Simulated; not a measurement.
# CdAu: a Au atom hops into a vacancy

One Au atom is taken out of a 2×2×2 supercell of CdAu. How high is the barrier for its neighbour Au7, 3.30 Å away, to move into the hole? The program relaxes both ends, then the band.

Program: an electronic-structure code. Level of theory: DFT LDA, plane waves, PAW, scalar-relativistic, no spin polarisation. These are calculated values, not measurements.

### 1 The system as given

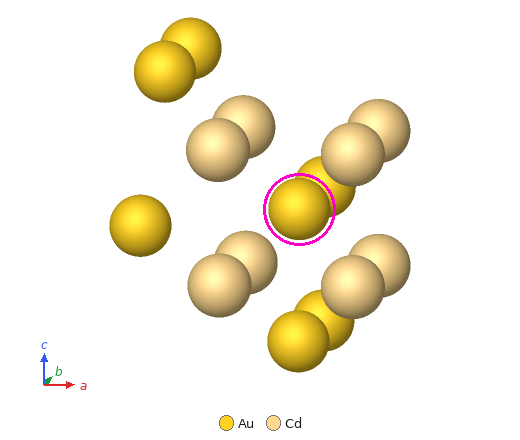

Start, viewed slightly off an axis; gold amber, cadmium orange. Each atom of the cell is drawn once, at its copy nearest the ringed atom. Ringed: Au7.

The empty site lies at (-3.29, 3.33, 3.35) Å, and Au7 starts at (0.01, 3.33, 3.29) Å. All atoms were shaken by about 0.02 Å to break the symmetry.

Coordinates:

```xyz
15
Lattice="6.6392 0.0000 0.0000 0.0000 6.6392 0.0000 0.0000 0.0000 6.6392" Properties=species:S:1:pos:R:3 pbc="T T T"
Au   -0.0121   -0.0365    0.0015
Cd    1.6550    1.6438    1.6882
Au    0.0173   -0.0205    3.3064
Cd    1.6613    1.6096    4.9738
Au   -0.0135    3.3176    0.0235
Cd    1.6607    4.9949    1.6680
Au    0.0086    3.3329    3.2923
Cd    1.6550    4.9996    5.0020
Au    3.3207    0.0032   -0.0225
Cd    4.9819    1.6549    1.6241
Au    3.3295    0.0169    3.3188
Cd    4.9444    1.6575    4.9738
Au    3.3162    3.2958   -0.0460
Cd    5.0048    4.9745    1.6463
Cd    4.9386    5.0152    4.9891
```

### 2 Nudged elastic band

crystal.atoms is the first end and neb.final_atoms the second, which differs in Au7 alone.

Contents of input.yaml:

```yaml
crystal:
  lattice:
    - [6.63921684, 0.0, 0.0]
    - [0.0, 6.63921684, 0.0]
    - [0.0, 0.0, 6.63921684]
  atoms:
    - { symbol: Au, position: [-0.00182056, -0.00549064, 0.00022714] }
    - { symbol: Cd, position: [0.24928145, 0.24758306, 0.25427565] }
    - { symbol: Au, position: [0.00261188, -0.00308871, 0.49800394] }
    - { symbol: Cd, position: [0.25022665, 0.2424338, 0.74914763] }
    - { symbol: Au, position: [-0.00202867, 0.49970104, 0.00353481] }
    - { symbol: Cd, position: [0.25013363, 0.75233113, 0.25123802] }
    - { symbol: Au, position: [0.00129264, 0.50200081, 0.49588432] }
    - { symbol: Cd, position: [0.24928093, 0.75304756, 0.75340153] }
    - { symbol: Au, position: [0.50015994, 0.00048941, -0.00338487] }
    - { symbol: Cd, position: [0.75037108, 0.2492607, 0.24461664] }
    - { symbol: Au, position: [0.50148727, 0.00253908, 0.49988194] }
    - { symbol: Cd, position: [0.74472008, 0.24964917, 0.74915541] }
    - { symbol: Au, position: [0.49948489, 0.49641645, -0.00692948] }
    - { symbol: Cd, position: [0.75383096, 0.74926728, 0.24796511] }
    - { symbol: Cd, position: [0.74384544, 0.75539718, 0.75146188] }
kpoints:
  mp_grid: { grid: [2, 2, 2] }
magnetization:
  spin_polarized: false
scf:
  occupations: { method: gaussian, width: 0.1 }
hamiltonian:
  pseudopotentials: { kind: paw }
  xc: lda
basis:
  ecutwfc: 420
neb:
  images: 3
  relax_end_points: true
  climbing: true
  f_tol: 0.1
  max_iterations: 40
  order_check: false
  final_atoms:
    - { symbol: Au, position: [-0.00182056, -0.00549064, 0.00022714] }
    - { symbol: Cd, position: [0.24928145, 0.24758306, 0.25427565] }
    - { symbol: Au, position: [0.00261188, -0.00308871, 0.49800394] }
    - { symbol: Cd, position: [0.25022665, 0.2424338, 0.74914763] }
    - { symbol: Au, position: [-0.00202867, 0.49970104, 0.00353481] }
    - { symbol: Cd, position: [0.25013363, 0.75233113, 0.25123802] }
    - { symbol: Au, position: [-0.49607008, 0.50226902, 0.50418032] }
    - { symbol: Cd, position: [0.24928093, 0.75304756, 0.75340153] }
    - { symbol: Au, position: [0.50015994, 0.00048941, -0.00338487] }
    - { symbol: Cd, position: [0.75037108, 0.2492607, 0.24461664] }
    - { symbol: Au, position: [0.50148727, 0.00253908, 0.49988194] }
    - { symbol: Cd, position: [0.74472008, 0.24964917, 0.74915541] }
    - { symbol: Au, position: [0.49948489, 0.49641645, -0.00692948] }
    - { symbol: Cd, position: [0.75383096, 0.74926728, 0.24796511] }
    - { symbol: Cd, position: [0.74384544, 0.75539718, 0.75146188] }
```

Started as:

```console
> dft run input.yaml --threads 4 --pin off --max-ram 8192MiB --backend cpu --events-out ev --progress --plain --runs-dir out
```

What it wrote, shortened:

```text
Warning: neb: disabling space-group detection — the band's intermediate images generally break the endpoint symmetry, so no spatial operation reduces the k-mesh or symmetrises the density, except that a semilocal band can use its path's symmetry ahead of convergence; time reversal is [...]
Warning: RAYON_NUM_THREADS=4 ignored (pool sized by the plan → 4); use --threads N
[...]
Pseudopotentials: kind: paw
Pseudopotential: Au, paw, valence charge 19, recommended cutoff 420 eV (normal), Au.paw
Pseudopotential: Cd, paw, valence charge 20, recommended cutoff 420 eV (normal), Cd.paw
Functional definition: SPW92
[...]
parallel-image band execution: 3 concurrent image workers
NEB image 0
Crystal: 15 atoms, lattice volume = 292.651 Å³
Basis set: ecut = 420 eV, 5743 PW (Γ)
Bands: 176, of which v1, the nominal top of the filled ones, is band 147 counted from 1 (146 counted from 0)
Symmetry: 1 space group operations
k-points: 8
[...]
SCF iter   1: F=—  HF=-155000.566315 eV  |F-HF|=—  |Δ(HF+E_count)|=         —  Δρ=8.84e-3  dr2=1.84e-1  ethr=1.77e-3  ⟨swp⟩=5.1  Hψ=4367  notcnv=0  defer=85
[...]
NSCF: frozen V_eff on 8 k-points
NEB image 4
[...]
NSCF: frozen V_eff on 8 k-points
NEB end point (image 0): max|allowed force component| = 4.860e-1 eV/Å (the criterion of neb.relax_end_points is 2.000e-2)
NEB end point (image 4): max|allowed force component| = 5.443e-1 eV/Å (the criterion of neb.relax_end_points is 2.000e-2)
NEB image 0, for its relaxation
[...]
NEB image 0, for its relaxation
[...]
NEB image 0, for its relaxation
[...]
NEB image 0, for its relaxation
SCF iter   1: F=—  HF=-155000.727570 eV  |F-HF|=—  |Δ(HF+E_count)|=         —  Δρ=4.89e-4  dr2=1.21e-3  ethr=2.84e-6  ⟨swp⟩=4.1  Hψ=2917  notcnv=0  defer=171
[...]
```

### 3 The output, continued

Output, continued, shortened:

```text
SCF iter   2: F=—  HF=-155000.727826 eV  |F-HF|=—  |Δ(HF+E_count)|=   2.56e-4  Δρ=5.57e-4  dr2=2.09e-3  ethr=4.15e-7  ⟨swp⟩=2.4  Hψ=2554  notcnv=0  defer=171
[...]
NEB image 0, for its relaxation
[...]
NEB image 0, for its relaxation
[...]
NEB image 0, for its relaxation
[...]
NEB image 0, for its relaxation
[...]
NEB image 0, for its relaxation
[...]
NEB image 0, for its relaxation
[...]
NEB image 0, for its relaxation
[...]
NEB image 0
[...]
NSCF: frozen V_eff on 8 k-points
NEB end point (image 0): relaxed in 78 SCF iterations, 0.226716 eV lower, largest move of an atom 0.228 Å; not tested for a saddle point
NEB image 4, for its relaxation
[...]
NEB image 4, for its relaxation
[...]
SCF iter   7: F=—  HF=-155000.618542 eV  |F-HF|=—  |Δ(HF+E_count)|=   4.99e-7  Δρ=7.28e-6  dr2=1.60e-7  ethr=6.79e-10  ⟨swp⟩=2.1  Hψ=2375  notcnv=0  defer=168
```

### 4 The log goes on

The log, continued, shortened:

```text
SCF iter   8: F=-155000.618542 eV  HF=-155000.618542 eV  |F-HF|=6.84e-9  |Δ(HF+E_count)|=   1.15e-8  Δρ=2.26e-6  dr2=2.82e-8  ethr=3.41e-11  ⟨swp⟩=3.1  Hψ=3785  notcnv=0
[...]
NEB image 4, for its relaxation
[...]
NEB image 4, for its relaxation
[...]
NEB image 4
[...]
NSCF: frozen V_eff on 8 k-points
NEB end point (image 4): relaxed in 22 SCF iterations, 0.224374 eV lower, largest move of an atom 0.123 Å; not tested for a saddle point
NEB image 1
[...]
NEB image 2
[...]
NEB image 3
[...]
SCF iter   8: F=-154999.006862 eV  HF=-154999.006862 eV  |F-HF|=3.10e-8  |Δ(HF+E_count)|=   3.20e-8  Δρ=3.42e-6  dr2=4.36e-8  ethr=3.41e-11  ⟨swp⟩=4.0  Hψ=4125  notcnv=0
[...]
NEB iter   1: max|band force component| = 5.467e0 eV/Å  barrier→ = 4.3574 eV  barrier← = 4.3402 eV  Δτ_max = 0.2000 Å  (47 SCF iters)
[...]
    - { symbol: Au, position: [0.018929067198706493, 0.5047702303130588, 0.00944208364498189] }
    - { symbol: Cd, position: [0.2567518280969566, 0.73557216090677, 0.27811717011728554] }
    - { symbol: Au, position: [-0.2502821663468961, 0.5006257618562024, 0.4923895391824898] }
    - { symbol: Cd, position: [0.25263709619258723, 0.7255179721767916, 0.7217505088957714] }
    - { symbol: Au, position: [0.45580973525706275, 0.007831876846356618, -0.012190377524157343] }
    - { symbol: Cd, position: [0.7524373755636427, 0.22144630176841468, 0.21509395375140436] }
    - { symbol: Au, position: [0.5061078979613977, 0.0036127815118154735, 0.507943645220134] }
    - { symbol: Cd, position: [0.7568743058211772, 0.23277856538288344, 0.7815391843525242] }
    - { symbol: Au, position: [0.47992412950783525, 0.49263615508221664, 0.004559798347196663] }
    - { symbol: Cd, position: [0.7423941476123851, 0.7781872721526227, 0.21443209897291896] }
    - { symbol: Cd, position: [0.7473339139841583, 0.767429603517656, 0.7828611515084002] }
```

Run time: 4.3 min. Hardware: 4 threads of Arm Neoverse V1, shared host; peak memory 1.9 GiB.

### 5 Images and barrier

Images 0 and 4 are the ends. Energies count from image 0; the path length is the program's own measure over all atoms.

| image | path (Å) | energy (eV) | Au7 x y z (Å) | band force (eV/Å) |
| --- | --- | --- | --- | --- |
| 0 | 0.000 | 0.0000 | 0.01 3.46 3.19 | - |
| 1 | 1.007 | 0.3050 | -0.67 3.35 3.24 | 0.062 |
| 2* | 2.015 | 1.0177 | -1.66 3.32 3.27 | 0.026 |
| 3 | 3.001 | 0.3280 | -2.64 3.30 3.27 | 0.075 |
| 4 | 3.986 | 0.0172 | -3.32 3.32 3.34 | - |

The star marks the climbing image.

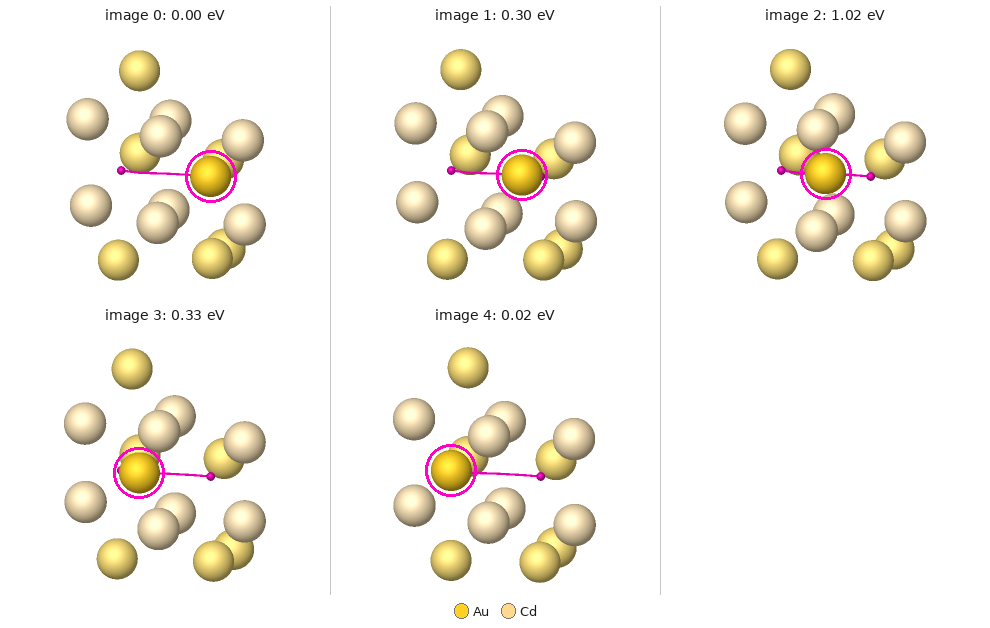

The images of the last band, seen slightly off an axis. Ringed: Au7. The magenta line is the track of the ringed atom over the whole band, with dots at its ends. Each atom of the cell is drawn once, at its copy nearest the ringed atom; the others are paled.

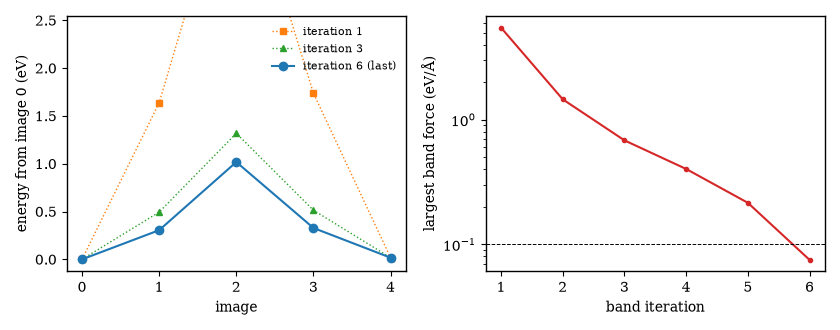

Left: energy of each image for early iterations and the last one (lines only join the points; early values far above the last band run off the scale). Right: the largest band force by iteration, with the threshold dashed.

The top of the band by iteration:

```csv
iteration,highest image above image 0 (eV),largest band force (eV/Å)
1,4.3574,5.467
2,1.8114,1.455
3,1.3182,0.682
4,1.0283,0.402
5,1.0213,0.215
6,1.0177,0.075
```

The band as a trajectory file:

```xyz
15
Lattice="6.639 0.000 0.000 0.000 6.639 0.000 0.000 0.000 6.639" Properties=species:S:1:pos:R:3 pbc="T T T" image=0 dE=0.0000
Au   -0.026   -0.130   -0.020
Cd    1.637    1.591    1.748
Au   -0.080   -0.161    3.334
Cd    1.544    1.713    4.873
Au    0.069    3.454    0.125
Cd    1.852    5.033    1.694
Au    0.008    3.461    3.190
Cd    1.751    4.906    4.945
Au    3.347    0.158   -0.141
Cd    4.993    1.668    1.694
Au    3.392    0.050    3.439
Cd    5.090    1.794    4.920
Au    3.238    3.151    0.005
Cd    4.778    4.949    1.635
Cd    4.875    4.823    4.996
15
Lattice="6.639 0.000 0.000 0.000 6.639 0.000 0.000 0.000 6.639" Properties=species:S:1:pos:R:3 pbc="T T T" image=1 dE=0.3050
Au    0.226   -0.041   -0.031
Cd    1.663    1.707    1.850
Au   -0.077   -0.070    3.344
Cd    1.609    1.798    4.776
Au    0.142    3.358    0.085
Cd    1.735    4.916    1.839
Au   -0.666    3.354    3.241
Cd    1.689    4.832    4.799
Au    3.037    0.057   -0.091
Cd    4.938    1.544    1.496
Au    3.398    0.018    3.384
Cd    4.982    1.633    5.122
Au    3.177    3.266    0.017
Cd    4.870    5.091    1.480
Cd    4.918    4.999    5.142
15
Lattice="6.639 0.000 0.000 0.000 6.639 0.000 0.000 0.000 6.639" Properties=species:S:1:pos:R:3 pbc="T T T" image=2 dE=1.0177
Au    0.291   -0.045   -0.032
Cd    1.639    1.740    1.850
Au   -0.048   -0.050    3.339
Cd    1.606    1.816    4.780
Au    0.126    3.351    0.063
Cd    1.705    4.884    1.846
Au   -1.662    3.324    3.269
Cd    1.677    4.817    4.792
Au    3.026    0.052   -0.081
Cd    4.996    1.470    1.428
Au    3.360    0.024    3.372
Cd    5.025    1.545    5.189
Au    3.186    3.271    0.030
Cd    4.929    5.167    1.424
Cd    4.962    5.095    5.198
15
Lattice="6.639 0.000 0.000 0.000 6.639 0.000 0.000 0.000 6.639" Properties=species:S:1:pos:R:3 pbc="T T T" image=3 dE=0.3280
Au    0.277   -0.043   -0.039
Cd    1.613    1.720    1.844
Au   -0.079   -0.034    3.347
Cd    1.595    1.796    4.785
Au    0.133    3.352    0.040
Cd    1.677    4.905    1.847
Au   -2.640    3.305    3.269
Cd    1.668    4.840    4.791
Au    3.089    0.042   -0.064
Cd    5.048    1.548    1.487
Au    3.383    0.036    3.379
Cd    5.060    1.627    5.134
Au    3.174    3.263    0.034
Cd    4.994    5.088    1.490
Cd    5.000    5.017    5.135
15
Lattice="6.639 0.000 0.000 0.000 6.639 0.000 0.000 0.000 6.639" Properties=species:S:1:pos:R:3 pbc="T T T" image=4 dE=0.0172
Au   -0.009   -0.015    0.015
Cd    1.614    1.706    1.710
Au   -0.008   -0.009    3.303
Cd    1.594    1.691    4.929
Au    0.006    3.320    0.005
Cd    1.631    4.929    1.706
Au   -3.320    3.315    3.335
Cd    1.611    4.942    4.936
Au    3.322    0.009   -0.004
Cd    5.018    1.711    1.698
Au    3.324    0.008    3.316
Cd    5.040    1.703    4.930
Au    3.310    3.298   -0.026
Cd    5.012    4.916    1.704
Cd    5.020    4.938    4.938
```

### 6 Summary of results

| quantity | value |
| --- | --- |
| relaxation of the ends | 0.227 eV lower, moves up to 0.23 Å; 0.224 eV lower, moves up to 0.12 Å |
| barrier forwards | 1.02 eV |
| barrier backwards | 1.00 eV |
| second end relative to first | +0.017 eV |
| highest image | 2 of 0 to 4, climbing |
| band iterations | 6 |

**Reading.** The barrier from the first end is 1.02 eV, 39 times kT at 300 K; with a typical attempt rate of 10^13 per second that is roughly 10^-4 events a second. The ends were set up as equivalent, yet differ by 17 meV: they relaxed unevenly or into slightly different minima, and the barriers carry that doubt. The input switches the test of curvatures off, so the top was not shown to be a first-order saddle. In 15 atoms the vacancy feels its images, and neither cell size nor mesh was tested. The k-mesh is coarse for this cell.
